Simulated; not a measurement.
## CaS (Oldhamite, Fm-3m): a volume series of phonon spectra

Which modes of CaS (Oldhamite) drive its thermal expansion?

What experiment has found for this phase:
- heat capacity C_P per formula unit 47.4 J/mol/K near room temperature (given in “High-Throughput Prediction of Finite-Temperature Properties using the Quasi-Harmonic Approximation”, 2016, arXiv:1603.06924)

Calculated with an electronic-structure code; DFT LDA, scalar-relativistic, plane waves, PAW.

The database entry behind the starting cell differs from later determinations by our own check (0.1 to 0.3 % short, probably kX units), so it need not match the best structure at ambient conditions.

## Step 1: The structure

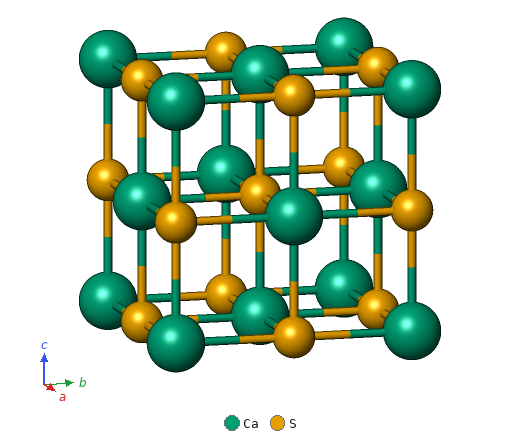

The cell as given, slightly off an axis (calcium teal, sulfur orange). This picture shows the conventional cell, with its axes. Some periodic images of atoms are drawn too.

## Step 2: Probe on a coarse mesh

A cheap single point shows whether the cell is a metal or an insulator and how far it is from rest; that sets the k-mesh and the occupations of what follows.

Input file input.yaml:

```yaml
crystal:
  lattice:
    - [0.0, 2.843, 2.843]
    - [2.843, 0.0, 2.843]
    - [2.843, 2.843, 0.0]
  atoms:
    - { symbol: Ca, position: [0.0, 0.0, 0.0] }
    - { symbol: S, position: [0.5, 0.5, 0.5] }
kpoints:
  mp_grid: { grid: [6, 6, 6] }
hamiltonian:
  xc: lda
scf:
  occupations: { method: gaussian, width: 0.1 }
output:
  forces: true
  stress: true
  eigenvalues: true
```

On the command line:

```bash
$ dft run input.yaml --threads 4 --pin off --max-ram 16384MiB --backend cpu --events-out ev --progress --plain --runs-dir out
```

Numbers of over 12 decimals in the logs are rounded to 6 here.

The log of the run:

```text
Engine: dft, x86_64-unknown-linux-gnu
Pseudopotentials: kind: paw
Pseudopotential: Ca, paw, valence charge 10, recommended cutoff 420 eV (normal), Ca.paw
Pseudopotential: S, paw, valence charge 6, recommended cutoff 420 eV (normal), S.paw
Functional definition: SPW92
  exchange = slater_x
  correlation = pw_c
Crystal: 2 atoms, lattice volume = 45.958 Å³
Basis set: ecut = 420 eV, 893 PW (Γ)
Bands: 12, of which v1, the nominal top of the filled ones, is band 8 counted from 1 (7 counted from 0)
Symmetry: 48 space group operations
Space group: Fm-3m (ITA 225), of the structure as read, at distance tolerance 3.6e-5 Å
k-points: 16 of 216
Non-local potential: Ca, projectors of the file, l = 0: 3, l = 1: 2, l = 2: 2
Non-local potential: S, projectors of the file, l = 0: 2, l = 1: 2, l = 2: 2
PAW form: soft (Blöchl's): semilocal exchange-correlation on the pseudo side does not see the compensation charge
PAW frozen core: Ca, regenerated for the run's functional, and the local potential with it (the file was generated under x = pbe(κ = 0.804, μ = 0.219515), c = pbe(β = 0.066725))
PAW frozen core: S, regenerated for the run's functional, and the local potential with it (the file was generated under x = pbe(κ = 0.804, μ = 0.219515), c = pbe(β = 0.066725))
PAW one-centre angular grid: Ca, 110 points (default); XC on 64 Gauss nodes
PAW one-centre angular grid: S, 110 points (default); XC on 64 Gauss nodes
Initial density: superposition of atomic densities (neutral atoms: chi_scale 0, normalization atom), corrected by the library's trained network
Initial wavefunctions: pseudopotential atomic-orbital guess
Functional: x = slater, c = lda
SCF iter   1: F=—  HF=-2646.667741 eV  |F-HF|=—  |Δ(HF+E_count)|=         —  Δρ=5.77e-3  dr2=1.58e-2  ethr=1.77e-3  ⟨swp⟩=6.6  Hψ=1287  notcnv=0
preconditioner: auto → none  [insulator: Δε(μ)=2.050 eV  Ē_g=16.076 eV  σ=0.100 eV  W_gap=1.00  n_scr=14 (ndim 8)  ℏωp=20.5 eV  f_vac=0.000  D(μ)=0.00/eV (n_scr^D=0)  ε∞_Penn≈2.6]
SCF iter   2: F=—  HF=-2646.663450 eV  |F-HF|=—  |Δ(HF+E_count)|=   4.29e-3  Δρ=2.64e-3  dr2=1.53e-3  ethr=9.88e-5  ⟨swp⟩=2.1  Hψ=365  notcnv=0
SCF iter   3: F=—  HF=-2646.663099 eV  |F-HF|=—  |Δ(HF+E_count)|=   3.51e-4  Δρ=1.02e-3  dr2=3.29e-4  ethr=9.54e-6  ⟨swp⟩=2.8  Hψ=291  notcnv=0
SCF iter   4: F=—  HF=-2646.663024 eV  |F-HF|=—  |Δ(HF+E_count)|=   7.49e-5  Δρ=1.40e-4  dr2=6.18e-6  ethr=2.06e-6  ⟨swp⟩=1.9  Hψ=233  notcnv=0
SCF iter   5: F=—  HF=-2646.663025 eV  |F-HF|=—  |Δ(HF+E_count)|=   4.78e-7  Δρ=1.74e-5  dr2=4.43e-8  ethr=3.86e-8  ⟨swp⟩=2.0  Hψ=253  notcnv=0
SCF iter   6: F=-2646.663025 eV  HF=-2646.663025 eV  |F-HF|=1.05e-9  |Δ(HF+E_count)|=   9.49e-9  Δρ=2.20e-6  dr2=1.50e-9  ethr=2.77e-10  ⟨swp⟩=2.0  Hψ=651  notcnv=0
SCF 1 converged in 6 iterations: F = -2646.663025 eV  dr2 = 1.50e-9
  greatest PAW one-centre occupation: 0.996 electrons in one spin orbital (limit 2), on the Ca atom at site 0 (counted from 0), in its partial waves of l = 0
SCF converged after 6 iterations
Free energy (F): -2646.663025 eV
Harris-Foulkes:  -2646.663025 eV  (|F-HF|=1.05e-9)
Internal energy: -2646.663025 eV  (E = F + TS)
E sigma→0 (E₀):  -2646.663025 eV
Fermi energy:    6.859407 eV
--- Per-component energies (eV) ---
  E_band       = -136.125386
  E_kinetic    = 385.766369
  E_local      = -824.803296  (includes V_loc(G=0)·N_el)
  E_nonlocal   = 96.031413
  E_hartree    = 268.863203
  E_xc         = -232.785393
  E_vxc        = -259.455882  (∫ρ·V_xc dr)
  E_paw        = -1385.037590  (= ΣΔE_a)
  E_vpaw       = -71.389770  (= ΣTr[D̂ρ^β])
  E_aug_tail   = -0.000003  (compensation charges beyond the density's cutoff)
  E_ewald      = -955.134092
  E_core_change = 0.436363  (= ΣΔE_core)
  E_smearing   = -0.000000  (= −TS)
  E_closure    = 0.000000  (closes the sum)
  Σ components = -2646.663025   (vs F -2646.663025, Δ=0.00e0)
--- Forces (eV/Å), atoms counted from 1 ---
  atom   1  Ca    -0.00000000     0.00000000    -0.00000000
  atom   2  S      0.00000000     0.00000000     0.00000000
  max |Σ_I F_I| component: 4.11e-30 eV/Å
--- Stress (GPa, compression-positive) ---
       -3.832144      -0.000000      -0.000000
        0.000000      -3.832144      -0.000000
       -0.000000       0.000000      -3.832144
  P = ⅓ Tr σ = -3.8321 GPa (-38.321 kbar)
--- Band table (eV; the first three rows and the last of 16) ---
  k-point 0: bands = [... 4 lower, -5.5294, 5.7897, 5.7897, 5.7897, 9.6921, 9.7542, 9.7542, 9.7542]
  k-point 1: bands = [... 4 lower, -5.3369, 4.6985, 5.4053, 5.4053, 9.7567, 10.1493, 10.1493, 10.9679]
  k-point 2: bands = [... 4 lower, -4.9185, 3.2158, 4.8267, 4.8267, 10.1245, 11.0899, 11.0899, 12.2894]
  k-point 15: bands = [... 4 lower, -4.7958, 3.6771, 4.3404, 4.3621, 9.2741, 11.5226, 11.5294, 12.1792]
```

Wall time 1.3 s (4 threads of Intel Xeon Platinum 8488C (Sapphire Rapids), shared host); peak memory 0.33 GiB; 1.7 s of CPU time.

This step gave:

```yaml
pressure: -3.832 GPa
gap_on_the_k_mesh: 2.139 eV
volume_per_atom: 22.98 Å³
```

The start is under -3.8 GPa at this level and looks like an insulator or semiconductor on this mesh.

## Step 3: Finding the static equilibrium

Phonons are second derivatives about a minimum, so cell and atoms are relaxed first, inside the symmetry of the start.

input.yaml, the sections that differ from step 2:

```yaml
kpoints:
  mp_grid: { grid: [8, 8, 8] }
scf:
  occupations: { method: gaussian, width: 0.02 }
output:
  forces: true
  stress: true
  eigenvalues: true
  write_density: true
  write_potential: true
  elf: true
  volumetric_format: npy
relax:
  adjacent_minimum: "off"
  f_tol: 0.005
  max_steps: 80
  cell: { stress_tol: 0.05 }
# crystal, hamiltonian: as in step 2
```

The log of the run:

```text
[...]
Crystal: 2 atoms, lattice volume = 45.958 Å³
Basis set: ecut = 420 eV, 893 PW (Γ)
Bands: 12, of which v1, the nominal top of the filled ones, is band 8 counted from 1 (7 counted from 0)
Symmetry: 48 space group operations
[...]
k-points: 29 of 512
[...]
SCF iter   1: F=—  HF=-2646.668593 eV  |F-HF|=—  |Δ(HF+E_count)|=         —  Δρ=5.78e-3  dr2=1.58e-2  ethr=1.77e-3  ⟨swp⟩=7.4  Hψ=2483  notcnv=0
[...]
SCF iter   6: F=-2646.663669 eV  HF=-2646.663669 eV  |F-HF|=1.59e-9  |Δ(HF+E_count)|=   1.08e-8  Δρ=2.59e-6  dr2=2.29e-9  ethr=3.24e-10  ⟨swp⟩=5.6  Hψ=1866  notcnv=0
SCF 1 converged in 6 iterations: F = -2646.663669 eV  dr2 = 2.29e-9
[...]
relax step   1: F+E_penalty+E_count = -2646.66366882 eV  Δ(F+E_penalty+E_count) = +0.000e0 eV  max|allowed force component| = 2.514e-30 eV/Å  Δτ_max = 0.0000 Å  P = -3.841 GPa  Ω = 45.958 Å³  (6 SCF iters, dr2 threshold 1.00e-7 eV, accepted)
Crystal: 2 atoms, lattice volume = 41.470 Å³
Basis set: ecut = 420 eV, 869 PW (Γ)
[...]
iter 1 solved again at ethr=5.21e-5 eV; its pass at ethr=3.10e-3 eV (dr2=8.34e-3 eV) is discarded
[...]
SCF iter   5: F=-2646.687251 eV  HF=-2646.687251 eV  |F-HF|=1.68e-8  |Δ(HF+E_count)|=   2.25e-7  Δρ=2.93e-5  dr2=1.04e-7  ethr=1.25e-9  ⟨swp⟩=6.8  Hψ=2135  notcnv=0
SCF 2 converged in 5 iterations: F = -2646.687251 eV  dr2 = 1.04e-7
relax step   2: F+E_penalty+E_count = -2646.68725077 eV  Δ(F+E_penalty+E_count) = -2.358e-2 eV  max|allowed force component| = 2.334e-30 eV/Å  Δτ_max = 0.0000 Å  P = +2.758 GPa  Ω = 41.470 Å³  energy of the carried Pulay correction = +1.836e-4 eV  (5 SCF iters, dr2 threshold 2.00e-7 eV, accepted)
Crystal: 2 atoms, lattice volume = 43.234 Å³
[...]
SCF iter   5: F=-2646.700315 eV  HF=-2646.700315 eV  |F-HF|=2.88e-9  |Δ(HF+E_count)|=   5.22e-8  Δρ=1.28e-5  dr2=2.19e-8  ethr=1.25e-9  ⟨swp⟩=9.0  Hψ=2479  notcnv=0
SCF 3 converged in 5 iterations: F = -2646.700315 eV  dr2 = 2.19e-8
relax step   3: F+E_penalty+E_count = -2646.70031476 eV  Δ(F+E_penalty+E_count) = -1.306e-2 eV  max|allowed force component| = 1.854e-29 eV/Å  Δτ_max = 0.0000 Å  P = -0.265 GPa  Ω = 43.234 Å³  energy of the carried Pulay correction = +1.092e-4 eV  (5 SCF iters, dr2 threshold 2.00e-7 eV, accepted)
[...]
relax step   4: F+E_penalty+E_count = -2646.70046218 eV  Δ(F+E_penalty+E_count) = -1.474e-4 eV  max|allowed force component| = 2.021e-30 eV/Å  Δτ_max = 0.0000 Å  P = -0.015 GPa  Ω = 43.074 Å³  energy of the carried Pulay correction = +1.158e-4 eV  (4 SCF iters, dr2 threshold 1.75e-7 eV, accepted)
[...]
SCF iter   1: F=—  HF=-2646.700360 eV  |F-HF|=—  |Δ(HF+E_count)|=         —  Δρ=3.52e-5  dr2=9.68e-8  ethr=8.64e-7  ⟨swp⟩=2.5  Hψ=3330  notcnv=0
eigensolver tolerance schedule: the retry pair's looser diagonalisation over-reported the residual by 1425.74 of it (diagonalisation noise at 0.66 of the residual, at the tolerance the schedule requests for it); recorded, not acted on — ethr = c·dr2/N_el stays at c = 1.0e-1
[...]
SCF iter   2: F=—  HF=-2646.700361 eV  |F-HF|=—  |Δ(HF+E_count)|=   9.26e-7  Δρ=1.91e-5  dr2=4.77e-8  ethr=6.05e-10  ⟨swp⟩=2.5  Hψ=602  notcnv=0
[...]
SCF iter   6: F=-2646.700361 eV  HF=-2646.700361 eV  |F-HF|=1.82e-12  |Δ(HF+E_count)|=  9.09e-13  Δρ=5.98e-8  dr2=1.62e-12  ethr=1.00e-12  ⟨swp⟩=5.6  Hψ=1303  notcnv=0
SCF 5 converged in 6 iterations: F = -2646.700361 eV  dr2 = 1.62e-12
relax step   5: F+E_penalty+E_count = -2646.70036133 eV  Δ(F+E_penalty+E_count) = +1.009e-4 eV  max|allowed force component| = 1.890e-30 eV/Å  Δτ_max = 0.0000 Å  P = -0.016 GPa  Ω = 43.074 Å³  stress off target by 1.61e-2 GPa  SCF on the basis re-selected at this cell (its energy is not comparable with the rows above)  (6 SCF iters)
basis re-selected at this cell: Δ(F+E_penalty+E_count) = +1.009e-4 eV, ΔP = -0.001 GPa vs the last step (what re-selecting the basis moved, of the pressure what is left beyond the Pulay correction that the steps carried, after the strain that the cell walked since its last selection, with what the two solves' SCF thresholds leave and, on support functions, any second-order correction that the steps lacked; it is no m [...]
SCF converged after 6 iterations
Free energy (F): -2646.700361 eV
[...]
Internal energy: -2646.700361 eV  (E = F + TS)
E sigma→0 (E₀):  -2646.700361 eV
Fermi energy:    7.477211 eV
[...]
--- Stress (GPa, compression-positive) ---
       -0.016112      -0.000000      -0.000000
       -0.000000      -0.016112      -0.000000
       -0.000000      -0.000000      -0.016112
  P = ⅓ Tr σ = -0.0161 GPa (-0.161 kbar)
--- Band table (eV; the first three rows and the last of 29) ---
  k-point 0: bands = [... 4 lower, -5.0526, 6.4900, 6.4900, 6.4900, 10.4278, 10.4278, 10.4278, 10.8151]
  k-point 1: bands = [... 4 lower, -4.9213, 5.7553, 6.2195, 6.2195, 10.4700, 10.6813, 10.6813, 11.5943]
  k-point 2: bands = [... 4 lower, -4.5872, 4.4725, 5.7037, 5.7037, 10.6189, 11.3209, 11.3209, 12.7388]
  k-point 28: bands = [... 4 lower, -4.1821, 4.5347, 4.5347, 4.7503, 11.1982, 11.1982, 12.5111, 13.0642]
--- Relaxed structure (4 steps of the walk, 4 accepted, 1 SCFs on fresh bases) ---
  F+E_penalty+E_count = -2646.70036133 eV   max|allowed force component| = 1.890e-30 eV/Å   (the final SCF, on the basis selected at the relaxed cell)
  cell:  # Å, volume = 43.0738 Å³
    - [0, 2.782239, 2.782239]
    - [2.782239, 0, 2.782239]
    - [2.782239, 2.782239, 0]
  atoms:
    - { symbol: Ca, position: [0, 0, 0] }
    - { symbol: S, position: [0.5, 0.5, 0.5] }
```

The job ended after 2.4 s (4 threads; peak memory 0.38 GiB).

Relaxation path:

```csv
step,energy less that of the first step (eV),largest force component (eV/Å),pressure (GPa),volume (Å³)
1,0.0000,0.0000,-3.84,45.96
2,-0.0236,0.0000,2.76,41.47
3,-0.0366,0.0000,-0.26,43.23
4,-0.0368,0.0000,-0.02,43.07
5*,-0.0367,0.0000,-0.02,43.07
```

Relaxation steps marked * repeat the geometry before them on a plane-wave basis chosen anew for their cell, so energy and pressure can jump there.

Forces are held to the 48 operations that the run works with; a distortion that breaks them can't arise in this run.

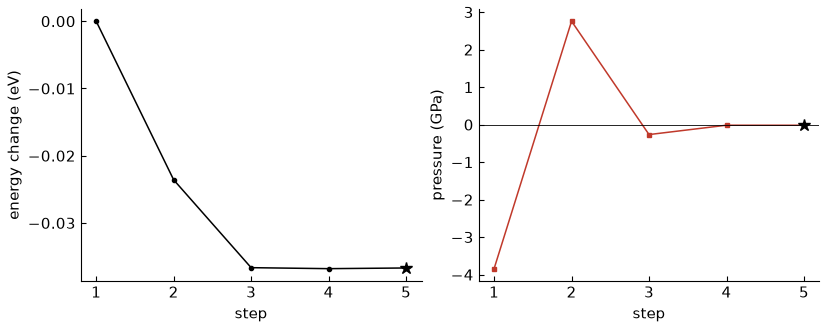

Energy and pressure along the relaxation. Stars mark steps on a basis chosen anew.

```csv
"conventional cell, symmetrised",before,after,change
a (Å),5.686,5.564,-2.1 %
b (Å),5.686,5.564,-2.1 %
c (Å),5.686,5.564,-2.1 %
volume (Å³/atom),22.98,21.54,-6.3 %
```

Final coordinates:

```cif
data_structure
_symmetry_space_group_name_H-M 'P 1'
_symmetry_Int_Tables_number 1
_cell_length_a 3.9347
_cell_length_b 3.9347
_cell_length_c 3.9347
_cell_angle_alpha 60.000
_cell_angle_beta 60.000
_cell_angle_gamma 60.000
_cell_volume 43.07
loop_
_atom_site_label
_atom_site_type_symbol
_atom_site_fract_x
_atom_site_fract_y
_atom_site_fract_z
_atom_site_occupancy
Ca1 Ca 0.00000 0.00000 0.00000 1
S2 S 0.50000 0.50000 0.50000 1
```

Numbers from this step:

```yaml
pressure: -0.01611 GPa
gap_on_the_k_mesh: 1.974 eV
volume_per_atom: 21.54 Å³
```

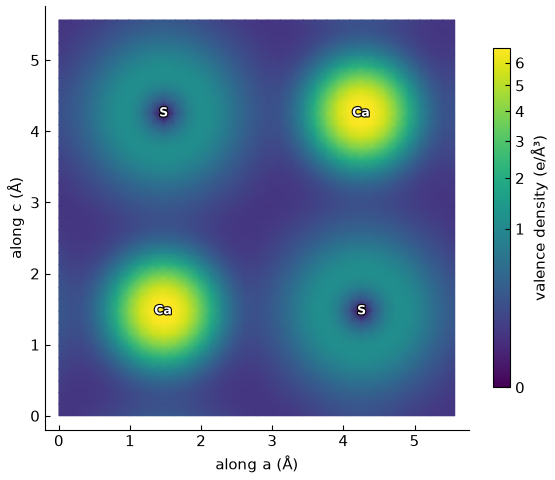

Valence density in the ac plane of the conventional cell at fractional y = 0.000, with atoms of Ca and S within 0.2 Å of it. It is the smooth field of the valence electrons, not physical close to the nuclei. The map starts off the cell's origin, so that atoms lie inside it. The colour scale is stretched toward low values.

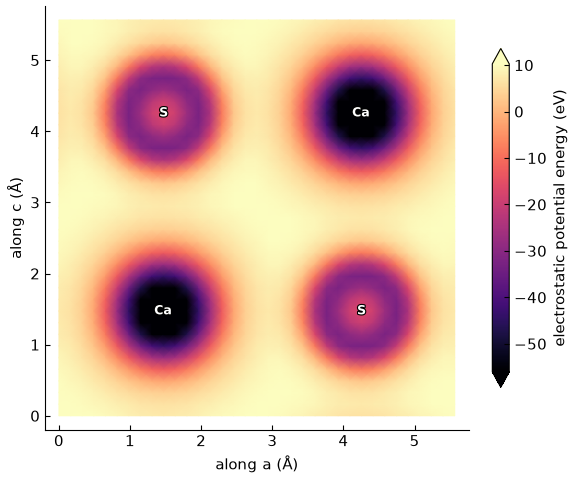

Electrostatic potential energy in the ac plane of the conventional cell at fractional y = 0.000, with atoms of Ca and S within 0.2 Å of it. With pseudopotentials it is smooth inside the atoms' cores, unlike the true potential. The map starts off the cell's origin, so that atoms lie inside it.

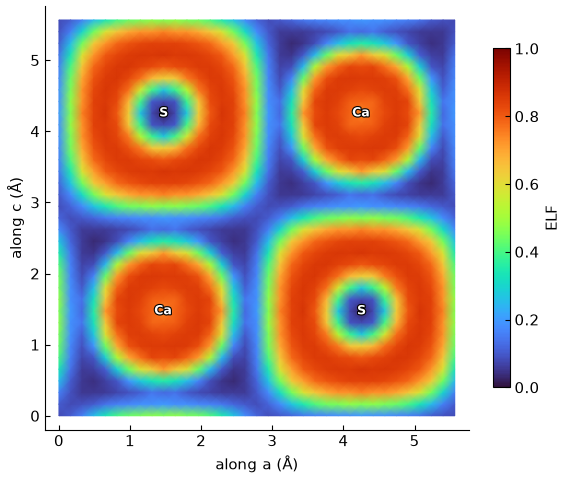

ELF in the ac plane of the conventional cell at fractional y = 0.000, with atoms of Ca and S within 0.2 Å of it. It is the smooth field of the valence electrons, not physical close to the nuclei. The map starts off the cell's origin, so that atoms lie inside it.

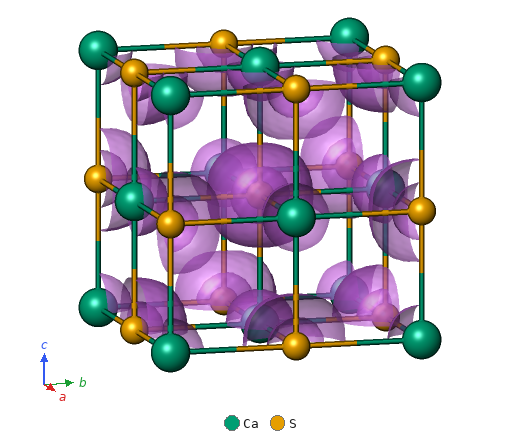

Surface of ELF = 0.78.

The relaxation ends with a pressure of -0.02 GPa.

## Step 4: Tight relaxation

The thresholds are tightened for a last relaxation ahead of the phonons, and where mesh or smearing change with them the cell follows.

Input file input.yaml:

```yaml
crystal:
  lattice:
    - [0.0, 2.7822386411, 2.7822386411]
    - [2.7822386411, 0.0, 2.7822386411]
    - [2.7822386411, 2.7822386411, 0.0]
  atoms:
    - { symbol: Ca, position: [0.0, 0.0, 0.0] }
    - { symbol: S, position: [0.5, 0.5, 0.5] }
kpoints:
  mp_grid: { grid: [8, 8, 8] }
hamiltonian:
  xc: lda
scf:
  occupations: { method: fixed }
output:
  forces: true
  stress: true
  eigenvalues: true
relax:
  adjacent_minimum: "off"
  f_tol: 0.001
  max_steps: 60
  cell: { stress_tol: 0.01 }
```

The log of the run:

```text
[...]
Crystal: 2 atoms, lattice volume = 43.074 Å³
Basis set: ecut = 420 eV, 869 PW (Γ)
Bands: 12, of which v1, the nominal top of the filled ones, is band 8 counted from 1 (7 counted from 0)
Symmetry: 48 space group operations
[...]
k-points: 29 of 512
[...]
k-point 28: bands = [... 4 lower, -4.1785, 4.5383, 4.5383, 4.7537, 11.2028, 11.2028, 12.5165, 13.0701]
--- Relaxed structure (2 steps of the walk, 2 accepted, 1 SCFs on fresh bases) ---
[...]
cell:  # Å, volume = 43.0573 Å³
    - [0, 2.781884, 2.781884]
    - [2.781884, 0, 2.781884]
    - [2.781884, 2.781884, 0]
  atoms:
    - { symbol: Ca, position: [0, 0, 0] }
    - { symbol: S, position: [0.5, 0.5, 0.5] }
[key lines of the parts left out:]
SCF converged after 7 iterations
Free energy (F): -2646.700362 eV
Fermi energy:    6.494332 eV
P = ⅓ Tr σ = 0.0097 GPa (0.097 kbar)
```

Elapsed: 0.76 s, on 4 threads; peak memory 0.36 GiB.

Little changed from the start: no atom moved by 0.005 Å and no cell edge by 0.1 %.

Numbers from this step:

| Quantity | Value |
| --- | --- |
| pressure | 0.009718 GPa |
| gap on the k-mesh | 1.973 eV |
| volume per atom | 21.53 Å³ |

The residual pressure is 0.0097 GPa, small enough for phonons.

(Continued in part 2 of 3.)

[Logs are printed without paths, hosts, clocks, repeated set-up lines and the standing remarks that a program may print on its own settings, such as how far it seeks lower states.]

[Hosts, paths, dates, database ids (printed as entryN), source tags and the programs' standing remarks are cut or masked in the printed files.]

[A step with changed settings may run another functional than the one named; its input shows which.]

[Of the runs on displaced cells, only some may be shown.]
